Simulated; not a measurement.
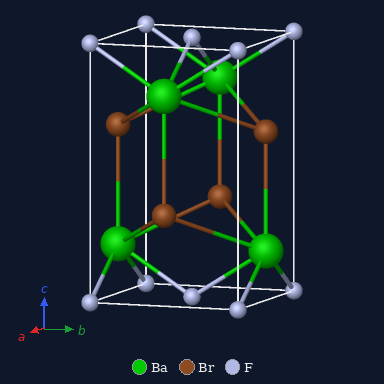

System: BaBrF, space group P4/nmm (No. 129). The picture shows the cell.

Starting cell:
```xyz
6
Lattice="4.5232 0.0000 0.0000 0.0000 4.5232 0.0000 0.0000 0.0000 7.4782" Properties=species:S:1:pos:R:3 pbc="T T T"
Ba    2.2616    0.0000    1.4229
Ba    0.0000    2.2616    6.0553
Br    2.2616    0.0000    4.8664
Br    0.0000    2.2616    2.6119
F     0.0000    0.0000    0.0000
F     2.2616    2.2616    0.0000
```

Method: Born effective charges by linear response at the zone centre, in units of the proton charge, Cartesian axes of the given cell; DFT, r2SCAN, plane waves, PAW. Level: r2SCAN, no spin polarisation.

- periodic directions: 3
- potentials: PAW
- wave cutoff: 500 eV
- k mesh: 6×6×4

What does the calculation give for the mean Born effective charge of each atom? The cases: Ba 1; Ba 2; Br 1; Br 2; F 1; F 2.

Ba 1 and Ba 2 share the largest size, 2.70 e, and the charges add up to 0.00 e. The diagonal components of each atom differ by at most 0.15 e. The Born charge xx, in e, is 2.705 for Ba 1, 2.705 for Ba 2, −1.274 for Br 1, −1.274 for Br 2, −1.431 for F 1 and −1.431 for F 2. The Born charge zz, in e, is 2.683 for Ba 1, 2.683 for Ba 2, −1.126 for Br 1, −1.126 for Br 2, −1.557 for F 1 and −1.557 for F 2.

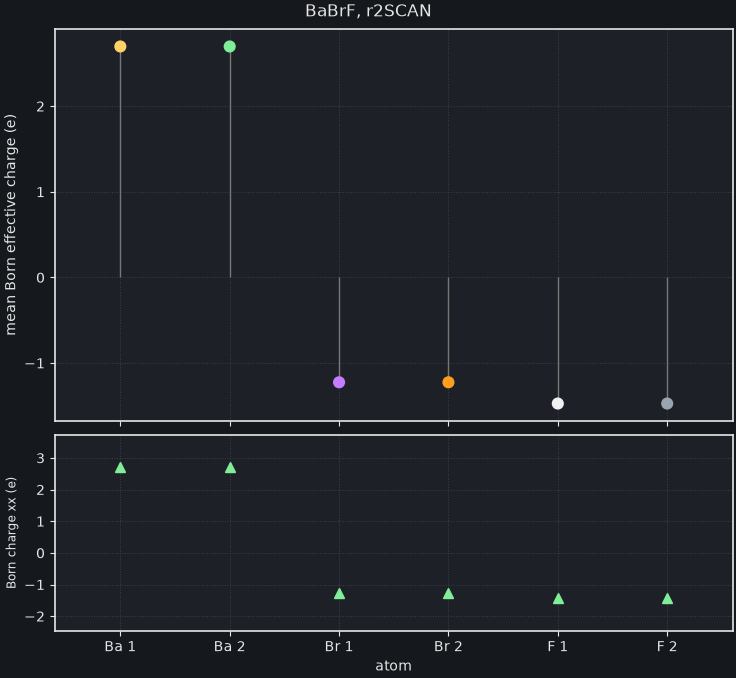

Caveats: empty bands loosely converged; reference bands not vouched for.

Run time: the run behind this (6 atoms in its input) took 27 s of wall time on one NVIDIA H100 GPU, with 2 threads of AMD EPYC 7R13 (Zen 3). The host was shared, and the program was a development build.
